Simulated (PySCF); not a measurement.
**From one method to the next for SnN⁺ (triplet)**

Starting from one script, swap the method and compare what comes out for SnN⁺ (triplet).

Method: each script names its method and basis; program: PySCF 2.14.0.

2 further runs of the same task are left out: 1 for a known fault of the program, 1 that didn't finish.

## 1. The system as given

SnN⁺ (triplet): 2 atoms, charge 1, spin multiplicity 3.

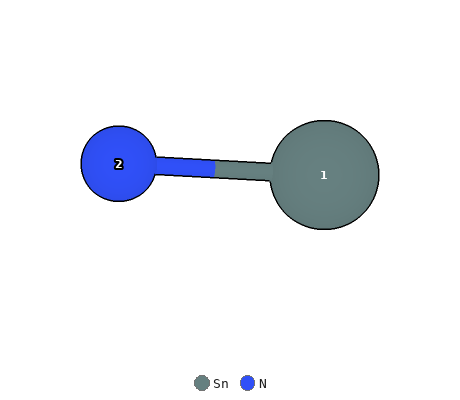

Start geometry, drawn with tin teal, nitrogen blue; atoms are numbered from 1 in the order of the file.

## 2. Base script

input.py reads:

```python
from pyscf import gto, dft

mol = gto.M(
    atom='Sn 0 0 0; N 0 0 2.21',
    basis='ano-rcc-vdzp',
    charge=1,
    spin=2,
    verbose=4,
)
mf = dft.ROKS(mol, xc='x3lyp')
mf = mf.sfx2c1e()
mf.kernel()
mf.analyze()
print('orbital energies (hartree):', mf.mo_energy[..., max(0, mol.nelec[1]-3):mol.nelec[0]+3].round(4))
```

The run is started by

```sh
$ python input.py
```

Log:

```text
PySCF version 2.14.0

[INPUT] verbose = 4
[INPUT] num. atoms = 2
[INPUT] num. electrons = 56
[INPUT] charge = 1
[INPUT] spin (= nelec alpha-beta = 2S) = 2
[INPUT] symmetry False subgroup None
[INPUT] Mole.unit = angstrom
[INPUT] Symbol           X                Y                Z      unit          X                Y                Z       unit  Magmom
[INPUT]  1 Sn     0.000000000000   0.000000000000   0.000000000000 AA    0.000000000000   0.000000000000   0.000000000000 Bohr   0.0
[INPUT]  2 N      0.000000000000   0.000000000000   2.210000000000 AA    0.000000000000   0.000000000000   4.176294735289 Bohr   0.0

nuclear repulsion = 83.8063456208145
number of shells = 7
number of NR pGTOs = 240
number of NR cGTOs = 57
basis = ano-rcc-vdzp
ecp = {}

******** <class 'pyscf.x2c.sfx2c1e.sfX2C1eROKS'> ********
method = sfX2C1eROKS
initial guess = minao
damping factor = 0
level_shift factor = 0
DIIS = <class 'pyscf.scf.diis.CDIIS'>
diis_start_cycle = 1
diis_space = 8
diis_damp = 0
SCF conv_tol = 1e-09
SCF conv_tol_grad = None
SCF max_cycles = 50
direct_scf = True
direct_scf_tol = 1e-13
num. doubly occ = 27  num. singly occ = 2
XC library pyscf.dft.libxc version 7.0.0
    S. Lehtola, C. Steigemann, M. J.T. Oliveira, and M. A.L. Marques.,  SoftwareX 7, 1–5 (2018)
XC functionals = x3lyp
    X. Xu and W. A. Goddard.,  Proc. Natl. Acad. Sci. U. S. A. 101, 2673 (2004)
radial grids:
    Treutler-Ahlrichs [JCP 102, 346 (1995); DOI:10.1063/1.469408] (M4) radial grids

becke partition: Becke, JCP 88, 2547 (1988); DOI:10.1063/1.454033
pruning grids: <function nwchem_prune>
grids dens level: 3
symmetrized grids: False
atomic radii adjust function: <function treutler_atomic_radii_adjust>
small_rho_cutoff = 0

******** <class 'pyscf.x2c.sfx2c1e.SpinFreeX2CHelper'> ********
approx = 1e
xuncontract = 1
Set gradient conv threshold to 3.16228e-05
tot grids = 35864
init E= -6230.87059971874
  HOMO = -0.244222575536495  LUMO = -0.112002915280603  gap/eV = 3.59788
cycle= 1 E= -6230.74808950417  delta_E= 0.123  |g|= 0.214  |ddm|=  1.5
  HOMO = -0.471156321794942  LUMO = -0.36157952586315  gap/eV = 2.98174
cycle= 2 E= -6230.76277678939  delta_E= -0.0147  |g|= 0.17  |ddm|= 0.327
  HOMO = -0.427676165947546  LUMO = -0.343918252620728  gap/eV = 2.27917
cycle= 3 E= -6230.7650032374  delta_E= -0.00223  |g|= 0.0912  |ddm|= 0.189
  HOMO = -0.44540293246681  LUMO = -0.337934528470534  gap/eV = 2.92436
cycle= 4 E= -6230.76742867183  delta_E= -0.00243  |g|= 0.0671  |ddm|= 0.206
  HOMO = -0.43561648286327  LUMO = -0.33773476548715  gap/eV = 2.66350
cycle= 5 E= -6230.76917716527  delta_E= -0.00175  |g|= 0.0131  |ddm|= 0.0618
  HOMO = -0.433715468121163  LUMO = -0.338498206203744  gap/eV = 2.59099
cycle= 6 E= -6230.76924461461  delta_E= -6.74e-05  |g|= 0.00358  |ddm|= 0.0132
  HOMO = -0.433077334442942  LUMO = -0.338726441480742  gap/eV = 2.56742
cycle= 7 E= -6230.76924988034  delta_E= -5.27e-06  |g|= 0.000402  |ddm|= 0.00475
  HOMO = -0.433130217699594  LUMO = -0.338738709020458  gap/eV = 2.56852
cycle= 8 E= -6230.76924995318  delta_E= -7.28e-08  |g|= 4.17e-05  |ddm|= 0.000633
  HOMO = -0.433129435214946  LUMO = -0.338734103132502  gap/eV = 2.56863
cycle= 9 E= -6230.76924995388  delta_E= -6.95e-10  |g|= 1.02e-05  |ddm|= 8.21e-05
  HOMO = -0.433134292166097  LUMO = -0.338732145303419  gap/eV = 2.56881
Extra cycle  E= -6230.76924995343  delta_E= 4.49e-10  |g|= 3.25e-05  |ddm|= 6.03e-05
converged SCF energy = -6230.76924995343
**** SCF Summaries ****
Total Energy =                       -6230.769249953427789
Nuclear Repulsion Energy =              83.806345620814483
One-electron Energy =                -8715.851809586860327
Two-electron Energy =                 2401.276214012617856
Two-electron Coulomb Energy =         2574.510963503410039
DFT Exchange-Correlation Energy =     -173.234749490791955
HOMO-LUMO gap [eV] =                     2.568813259397055
**** MO energy ****
                Roothaan           | alpha              | beta
MO #1   energy= -1067.65231256294  | -1067.65238308486  | -1067.65224204103  occ= 2
MO #2   energy= -162.226957591893  | -162.227038862838  | -162.226876320948  occ= 2
MO #3   energy= -145.725661253747  | -145.725779593256  | -145.725542914237  occ= 2
MO #4   energy= -145.725661253738  | -145.725779593248  | -145.725542914229  occ= 2
MO #5   energy= -145.724056995265  | -145.724130716524  | -145.723983274006  occ= 2
MO #6   energy= -31.8777732824159  | -31.8778704968381  | -31.8776760679935  occ= 2
MO #7   energy= -26.4433738793952  | -26.443516603972   | -26.4432311548186  occ= 2
MO #8   energy= -26.4433738793767  | -26.4435166039533  | -26.4432311547999  occ= 2
MO #9   energy= -26.4391078569535  | -26.4391770565403  | -26.4390386573667  occ= 2
MO #10  energy= -18.0321837331255  | -18.0323023428222  | -18.0320651234288  occ= 2
MO #11  energy= -18.0321835838645  | -18.0323021935712  | -18.0320649741577  occ= 2
MO #12  energy= -18.0290868445633  | -18.0292154832824  | -18.0289582058442  occ= 2
MO #13  energy= -18.0290868445541  | -18.0292154832731  | -18.0289582058352  occ= 2
MO #14  energy= -18.0280610947062  | -18.0281247856167  | -18.0279974037957  occ= 2
MO #15  energy= -14.6319531109608  | -14.6484349900526  | -14.6154712318691  occ= 2
MO #16  energy= -5.43056318021836  | -5.43089420068949  | -5.43023215974722  occ= 2
MO #17  energy= -3.76774953686406  | -3.7681517240373   | -3.76734734968979  occ= 2
MO #18  energy= -3.76774953684645  | -3.76815172401954  | -3.76734734967233  occ= 2
MO #19  energy= -3.75626263899427  | -3.75648910439317  | -3.7560361735954   occ= 2
MO #20  energy= -1.33793074015345  | -1.33839119428748  | -1.3374702860194   occ= 2
MO #21  energy= -1.33793035465085  | -1.3383908080054   | -1.33746990129631  occ= 2
MO #22  energy= -1.32766635920771  | -1.3281652703586   | -1.32716744849966  occ= 2
MO #23  energy= -1.32766635919131  | -1.32816527034185  | -1.32716744848362  occ= 2
MO #24  energy= -1.32690548123723  | -1.32742270432603  | -1.32638825814841  occ= 2
MO #25  energy= -0.942519212330381 | -0.996994651358047 | -0.888043773302719 occ= 2
MO #26  energy= -0.685144368010438 | -0.693419495187018 | -0.676869240833859 occ= 2
MO #27  energy= -0.488977661385955 | -0.503065436186908 | -0.474889886584988 occ= 2
MO #28  energy= -0.433134292232104 | -0.540264198090969 | -0.326001433003622 occ= 1
MO #29  energy= -0.433134292166097 | -0.540264198022555 | -0.326001432940008 occ= 1
MO #30  energy= -0.338732145303419 | -0.348862084532124 | -0.328604919618256 occ= 0
MO #31  energy= -0.33873214529062  | -0.348862084521955 | -0.328604919602854 occ= 0
MO #32  energy= -0.231809124457512 | -0.239573856917797 | -0.224044391997248 occ= 0
MO #33  energy= 0.056307007596831  | 0.0552669915111832 | 0.0573470171816084 occ= 0
MO #34  energy= 0.0563070076115566 | 0.0552669915257387 | 0.0573470171964989 occ= 0
MO #35  energy= 0.0812765434513496 | 0.0786576917075269 | 0.0838953951952479 occ= 0
MO #36  energy= 0.156265395888548  | 0.154019870150789  | 0.158510921626261  occ= 0
MO #37  energy= 0.281100392679194  | 0.263842007009288  | 0.29835861349981   occ= 0
MO #38  energy= 0.281100392778788  | 0.26384200710917   | 0.298358613599112  occ= 0
MO #39  energy= 0.300697008035509  | 0.298567439377967  | 0.302826576693034  occ= 0
MO #40  energy= 0.300697110703565  | 0.298567578922469  | 0.302826642484664  occ= 0
MO #41  energy= 0.389516277254069  | 0.374637123824606  | 0.404395430683538  occ= 0
MO #42  energy= 0.567715535253542  | 0.558924027392596  | 0.576507043114503  occ= 0
MO #43  energy= 0.592120628811952  | 0.566108805466963  | 0.618132380081068  occ= 0
MO #44  energy= 0.592120628840857  | 0.566108805497261  | 0.618132380108636  occ= 0
MO #45  energy= 0.999117846978979  | 0.981216634392376  | 1.0170190595656    occ= 0
MO #46  energy= 1.24982688681966   | 1.19010156620866   | 1.30955220743066   occ= 0
MO #47  energy= 1.24982847290536   | 1.1901030072264    | 1.3095539385843    occ= 0
MO #48  energy= 1.31215310488697   | 1.28742208915423   | 1.3368841235324    occ= 0
MO #49  energy= 1.31215310495757   | 1.28742208921938   | 1.33688412360839   occ= 0
MO #50  energy= 1.4215860505867    | 1.41368745469845   | 1.429484646475     occ= 0
MO #51  energy= 1.497267399823     | 1.49683953057843   | 1.49769526906759   occ= 0
MO #52  energy= 1.49726739982913   | 1.49683953058456   | 1.49769526907373   occ= 0
MO #53  energy= 1.51114628645672   | 1.5096956295552    | 1.51259694335823   occ= 0
MO #54  energy= 1.51114708514921   | 1.50969644679026   | 1.51259772350815   occ= 0
MO #55  energy= 1.59276050019998   | 1.58419757875009   | 1.60132342277906   occ= 0
MO #56  energy= 1.59276050032449   | 1.58419757887241   | 1.60132342290585   occ= 0
MO #57  energy= 1.97881863553831   | 1.95645754221375   | 2.00117972886293   occ= 0
 ** Mulliken pop on meta-lowdin orthogonal AOs  **
 ** Mulliken pop  **
pop of  0 Sn 1s           2.00000
pop of  0 Sn 2s           2.00000
pop of  0 Sn 3s           1.99999
pop of  0 Sn 4s           1.99998
pop of  0 Sn 5s           1.92581
pop of  0 Sn 6s           0.01194
pop of  0 Sn 2px          2.00000
pop of  0 Sn 2py          2.00000
pop of  0 Sn 2pz          2.00000
pop of  0 Sn 3px          1.99999
pop of  0 Sn 3py          1.99999
pop of  0 Sn 3pz          1.99999
pop of  0 Sn 4px          1.99999
pop of  0 Sn 4py          1.99999
pop of  0 Sn 4pz          1.99998
pop of  0 Sn 5px          0.09056
pop of  0 Sn 5py          0.09056
pop of  0 Sn 5pz          0.66245
pop of  0 Sn 6px          0.00137
pop of  0 Sn 6py          0.00137
pop of  0 Sn 6pz          0.02906
pop of  0 Sn 3dxy         1.99999
pop of  0 Sn 3dyz         1.99999
pop of  0 Sn 3dz^2        1.99999
pop of  0 Sn 3dxz         1.99999
pop of  0 Sn 3dx2-y2      1.99999
pop of  0 Sn 4dxy         1.99991
pop of  0 Sn 4dyz         1.99989
pop of  0 Sn 4dz^2        1.99955
pop of  0 Sn 4dxz         1.99989
pop of  0 Sn 4dx2-y2      1.99991
pop of  0 Sn 5dxy         0.00009
pop of  0 Sn 5dyz         0.00210
pop of  0 Sn 5dz^2        0.00337
pop of  0 Sn 5dxz         0.00210
pop of  0 Sn 5dx2-y2      0.00009
pop of  0 Sn 4f-3         0.00000
pop of  0 Sn 4f-2         0.00001
pop of  0 Sn 4f-1         0.00008
pop of  0 Sn 4f+0         0.00021
pop of  0 Sn 4f+1         0.00008
pop of  0 Sn 4f+2         0.00001
pop of  0 Sn 4f+3         0.00000
pop of  1 N 1s            1.99994
pop of  1 N 2s            1.90846
pop of  1 N 3s            0.00422
pop of  1 N 2px           0.90353
pop of  1 N 2py           0.90353
pop of  1 N 2pz           1.44629
pop of  1 N 3px           0.00133
pop of  1 N 3py           0.00133
pop of  1 N 3pz           0.00463
pop of  1 N 3dxy          0.00000
pop of  1 N 3dyz          0.00115
pop of  1 N 3dz^2         0.00412
pop of  1 N 3dxz          0.00115
pop of  1 N 3dx2-y2       0.00000
 ** Mulliken atomic charges  **
charge of    0Sn =      1.17969
charge of    1N =     -0.17969
Dipole moment(X, Y, Z, Debye):  0.00000, -0.00000, -0.91922
orbital energies (hartree): [-0.9425 -0.6851 -0.489  -0.4331 -0.4331 -0.3387 -0.3387 -0.2318]
```

Wall time 16 s (1 thread, shared host).

It gives: E(SCF) = -6230.769250 Eh, 9 cycles.

The bond length is a typed value, not an optimised one. The dipole of an ion depends on the origin. The triplet is typed in the script; nothing here shows that it is the ground state.

## 3. Blyp

Edit 1 changes functional: x3lyp → blyp.

Edit input.py of step 2 so:

```diff
@@ -9,3 +9,3 @@
 )
-mf = dft.ROKS(mol, xc='x3lyp')
+mf = dft.ROKS(mol, xc='blyp')
 mf = mf.sfx2c1e()
```

The run is started by

```sh
$ python input.py
```

Log:

```text
[... 37 set-up lines left out, the same as in an earlier log ...]
XC functionals = blyp
    A. D. Becke.,  Phys. Rev. A 38, 3098 (1988)
    C. Lee, W. Yang, and R. G. Parr.,  Phys. Rev. B 37, 785 (1988)
    B. Miehlich, A. Savin, H. Stoll, and H. Preuss.,  Chem. Phys. Lett. 157, 200 (1989)
[... 15 set-up lines left out, the same as in an earlier log ...]
init E= -6231.27511757564
  HOMO = -0.236036775899386  LUMO = -0.118542135895025  gap/eV = 3.19719
cycle= 1 E= -6231.07179367225  delta_E= 0.203  |g|= 0.214  |ddm|=  1.5
  HOMO = -0.451623651363843  LUMO = -0.383702895702501  gap/eV = 1.84822
cycle= 2 E= -6231.06024384785  delta_E= 0.0115  |g|= 0.298  |ddm|= 0.514
  HOMO = -0.478605725713467  LUMO = -0.361310729522723  gap/eV = 3.19176
cycle= 3 E= -6230.96145455353  delta_E= 0.0988  |g|= 0.466  |ddm|= 1.45

WARN: HOMO -0.361347796289729 >= LUMO -0.445058501465478

cycle= 4 E= -6230.30481804581  delta_E= 0.657  |g|= 0.975  |ddm|= 2.44
  HOMO = -0.441336826018304  LUMO = -0.362716794567516  gap/eV = 2.13936
cycle= 5 E= -6231.08957382892  delta_E= -0.785  |g|= 0.0472  |ddm|= 2.04
  HOMO = -0.437742071873344  LUMO = -0.358603211611639  gap/eV = 2.15348
cycle= 6 E= -6231.09032609  delta_E= -0.000752  |g|= 0.0245  |ddm|= 0.0474
  HOMO = -0.438367257343866  LUMO = -0.357802916231947  gap/eV = 2.19227
cycle= 7 E= -6231.09064275917  delta_E= -0.000317  |g|= 0.00595  |ddm|= 0.0383
  HOMO = -0.438004837862022  LUMO = -0.35810183170919  gap/eV = 2.17427
cycle= 8 E= -6231.09064209188  delta_E= 6.67e-07  |g|= 0.00452  |ddm|= 0.01
  HOMO = -0.438103542611934  LUMO = -0.358032900862176  gap/eV = 2.17883
cycle= 9 E= -6231.09064873737  delta_E= -6.65e-06  |g|= 0.00271  |ddm|= 0.00276
  HOMO = -0.438195894043724  LUMO = -0.358050425891837  gap/eV = 2.18087
cycle= 10 E= -6231.09065038429  delta_E= -1.65e-06  |g|= 0.00197  |ddm|= 0.00107
  HOMO = -0.438279764366561  LUMO = -0.357996977494549  gap/eV = 2.18461
cycle= 11 E= -6231.09065204601  delta_E= -1.66e-06  |g|= 0.00069  |ddm|= 0.00181
  HOMO = -0.438361738667213  LUMO = -0.357988247195646  gap/eV = 2.18707
cycle= 12 E= -6231.0906522241  delta_E= -1.78e-07  |g|= 0.000265  |ddm|= 0.000511
  HOMO = -0.438395176331216  LUMO = -0.357982397280392  gap/eV = 2.18814
cycle= 13 E= -6231.09065225784  delta_E= -3.37e-08  |g|= 8.18e-06  |ddm|= 0.000368
  HOMO = -0.438393782844721  LUMO = -0.357982655609295  gap/eV = 2.18810
cycle= 14 E= -6231.09065225788  delta_E= -3.64e-11  |g|= 1.65e-06  |ddm|= 1.5e-05
  HOMO = -0.438394782851512  LUMO = -0.357982488497134  gap/eV = 2.18813
Extra cycle  E= -6231.09065225784  delta_E= 3.64e-11  |g|= 8.58e-06  |ddm|= 1.34e-05
converged SCF energy = -6231.09065225784
**** SCF Summaries ****
Total Energy =                       -6231.090652257840702
Nuclear Repulsion Energy =              83.806345620814483
One-electron Energy =                -8715.696223305154490
Two-electron Energy =                 2400.799225426499106
Two-electron Coulomb Energy =         2574.329640744529570
DFT Exchange-Correlation Energy =     -173.530415318030236
HOMO-LUMO gap [eV] =                     2.188129982430827
**** MO energy ****
                Roothaan           | alpha              | beta
MO #1   energy= -1064.70189527166  | -1064.70197280352  | -1064.7018177398   occ= 2
MO #2   energy= -161.028163180891  | -161.028241385855  | -161.028084975927  occ= 2
MO #3   energy= -144.703017164507  | -144.703128795757  | -144.702905533257  occ= 2
MO #4   energy= -144.703017164474  | -144.703128795774  | -144.702905533174  occ= 2
MO #5   energy= -144.701279959848  | -144.701348408591  | -144.701211511105  occ= 2
MO #6   energy= -31.3115217430624  | -31.3116155604437  | -31.3114279256814  occ= 2
MO #7   energy= -25.9656761017949  | -25.965799623771   | -25.9655525798189  occ= 2
MO #8   energy= -25.9656761016498  | -25.9657996235687  | -25.9655525797308  occ= 2
MO #9   energy= -25.9614327555196  | -25.9615027865836  | -25.9613627244556  occ= 2
MO #10  energy= -17.6860515220821  | -17.6861855260002  | -17.6859175181639  occ= 2
MO #11  energy= -17.6860513261781  | -17.6861853301113  | -17.6859173222449  occ= 2
MO #12  energy= -17.68318566948    | -17.6833035645268  | -17.6830677744333  occ= 2
MO #13  energy= -17.6831856694054  | -17.6833035644178  | -17.6830677743929  occ= 2
MO #14  energy= -17.6822048488553  | -17.68227591139    | -17.6821337863206  occ= 2
MO #15  energy= -14.3044490128278  | -14.3188074091264  | -14.2900906165291  occ= 2
MO #16  energy= -5.19781681461562  | -5.19811600403382  | -5.19751762519755  occ= 2
MO #17  energy= -3.58155415102141  | -3.58189807605711  | -3.58121022598592  occ= 2
MO #18  energy= -3.5815541506242   | -3.58189807580513  | -3.58121022544345  occ= 2
MO #19  energy= -3.57004576298823  | -3.57025078758489  | -3.56984073839162  occ= 2
MO #20  energy= -1.23751519530394  | -1.23806925553341  | -1.23696113507449  occ= 2
MO #21  energy= -1.23751474578708  | -1.23806880463378  | -1.23696068694036  occ= 2
MO #22  energy= -1.227861665893    | -1.22831293437403  | -1.22741039751411  occ= 2
MO #23  energy= -1.22786166535337  | -1.22831293403     | -1.22741039677885  occ= 2
MO #24  energy= -1.22681803570299  | -1.22730417024968  | -1.22633190115628  occ= 2
MO #25  energy= -0.868300117075255 | -0.909138542585717 | -0.827461691564759 occ= 2
MO #26  energy= -0.64009042238311  | -0.647265325727327 | -0.632915519038984 occ= 2
MO #27  energy= -0.450197055903357 | -0.462851800666515 | -0.437542311140218 occ= 2
MO #28  energy= -0.438394790801285 | -0.488864170693656 | -0.387924954869585 occ= 1
MO #29  energy= -0.438394782851512 | -0.488864171195125 | -0.387924954774215 occ= 1
MO #30  energy= -0.357982488497134 | -0.366948476470997 | -0.349016905730915 occ= 0
MO #31  energy= -0.357982482551705 | -0.366948477068146 | -0.349016909706467 occ= 0
MO #32  energy= -0.253455139555029 | -0.261120467819427 | -0.245789811290647 occ= 0
MO #33  energy= 0.0328277255040834 | 0.0316729501044137 | 0.0339825008561115 occ= 0
MO #34  energy= 0.0328277255193293 | 0.0316729495848615 | 0.0339825013889176 occ= 0
MO #35  energy= 0.0533118972981368 | 0.0505258523981486 | 0.0560979421981386 occ= 0
MO #36  energy= 0.1233249660845    | 0.120568036876018  | 0.126081895292993  occ= 0
MO #37  energy= 0.233609177109138  | 0.217672752856074  | 0.249545578387398  occ= 0
MO #38  energy= 0.233609177537276  | 0.217672753256538  | 0.24954557858325   occ= 0
MO #39  energy= 0.25794270884434   | 0.255389243896204  | 0.260496173792454  occ= 0
MO #40  energy= 0.257942811094308  | 0.255389402657472  | 0.260496219531148  occ= 0
MO #41  energy= 0.342976455167865  | 0.327442726716691  | 0.358510183619027  occ= 0
MO #42  energy= 0.506729825947942  | 0.49761004303874   | 0.515849608857181  occ= 0
MO #43  energy= 0.535052643548468  | 0.510470816783474  | 0.559634458638996  occ= 0
MO #44  energy= 0.535052644311515  | 0.510470816283043  | 0.559634460763326  occ= 0
MO #45  energy= 0.938290432700636  | 0.919586091559032  | 0.956994773842245  occ= 0
MO #46  energy= 1.18014971500371   | 1.1233142884129    | 1.23698514159454   occ= 0
MO #47  energy= 1.18015176795559   | 1.12331620381173   | 1.23698733209944   occ= 0
MO #48  energy= 1.2399389425306    | 1.21703568727953   | 1.2628421981119    occ= 0
MO #49  energy= 1.23993894377158   | 1.21703568724011   | 1.26284220062671   occ= 0
MO #50  energy= 1.34627972710021   | 1.33830426760998   | 1.35425518659043   occ= 0
MO #51  energy= 1.42078526563398   | 1.4201816539791    | 1.42138887728884   occ= 0
MO #52  energy= 1.42078526564012   | 1.42018165398525   | 1.42138887729498   occ= 0
MO #53  energy= 1.43375758691898   | 1.43221196760675   | 1.4353032062312    occ= 0
MO #54  energy= 1.43375861658726   | 1.4322130229949    | 1.43530421017962   occ= 0
MO #55  energy= 1.51305712583465   | 1.50481077314805   | 1.52130347863764   occ= 0
MO #56  energy= 1.51305712598462   | 1.50481077300679   | 1.52130347907611   occ= 0
MO #57  energy= 1.89269559466768   | 1.86921041008948   | 1.91618077924588   occ= 0
 ** Mulliken pop on meta-lowdin orthogonal AOs  **
 ** Mulliken pop  **
pop of  0 Sn 1s           2.00000
pop of  0 Sn 2s           2.00000
pop of  0 Sn 3s           1.99999
pop of  0 Sn 4s           1.99998
pop of  0 Sn 5s           1.93308
pop of  0 Sn 6s           0.01356
pop of  0 Sn 2px          2.00000
pop of  0 Sn 2py          2.00000
pop of  0 Sn 2pz          2.00000
pop of  0 Sn 3px          1.99999
pop of  0 Sn 3py          1.99999
pop of  0 Sn 3pz          1.99999
pop of  0 Sn 4px          1.99998
pop of  0 Sn 4py          1.99998
pop of  0 Sn 4pz          1.99998
pop of  0 Sn 5px          0.11596
pop of  0 Sn 5py          0.11596
pop of  0 Sn 5pz          0.64727
pop of  0 Sn 6px          0.00199
pop of  0 Sn 6py          0.00199
pop of  0 Sn 6pz          0.02896
pop of  0 Sn 3dxy         1.99999
pop of  0 Sn 3dyz         1.99999
pop of  0 Sn 3dz^2        1.99999
pop of  0 Sn 3dxz         1.99999
pop of  0 Sn 3dx2-y2      1.99999
pop of  0 Sn 4dxy         1.99981
pop of  0 Sn 4dyz         1.99979
pop of  0 Sn 4dz^2        1.99951
pop of  0 Sn 4dxz         1.99979
pop of  0 Sn 4dx2-y2      1.99981
pop of  0 Sn 5dxy         0.00019
pop of  0 Sn 5dyz         0.00200
pop of  0 Sn 5dz^2        0.00272
pop of  0 Sn 5dxz         0.00200
pop of  0 Sn 5dx2-y2      0.00019
pop of  0 Sn 4f-3         0.00000
pop of  0 Sn 4f-2         0.00000
pop of  0 Sn 4f-1         0.00007
pop of  0 Sn 4f+0         0.00019
pop of  0 Sn 4f+1         0.00007
pop of  0 Sn 4f+2         0.00000
pop of  0 Sn 4f+3         0.00000
pop of  1 N 1s            1.99992
pop of  1 N 2s            1.91270
pop of  1 N 3s            0.00463
pop of  1 N 2px           0.87838
pop of  1 N 2py           0.87838
pop of  1 N 2pz           1.45052
pop of  1 N 3px           0.00080
pop of  1 N 3py           0.00080
pop of  1 N 3pz           0.00319
pop of  1 N 3dxy          0.00000
pop of  1 N 3dyz          0.00105
pop of  1 N 3dz^2         0.00383
pop of  1 N 3dxz          0.00105
pop of  1 N 3dx2-y2       0.00000
 ** Mulliken atomic charges  **
charge of    0Sn =      1.13526
charge of    1N =     -0.13526
Dipole moment(X, Y, Z, Debye): -0.00000, -0.00000, -0.57625
orbital energies (hartree): [-0.8683 -0.6401 -0.4502 -0.4384 -0.4384 -0.358  -0.358  -0.2535]
```

Wall time 17 s (1 thread, shared host).

Outcome: E(SCF) = -6231.090652 Eh, 14 cycles.

(Part 1 of 2 ends here.)
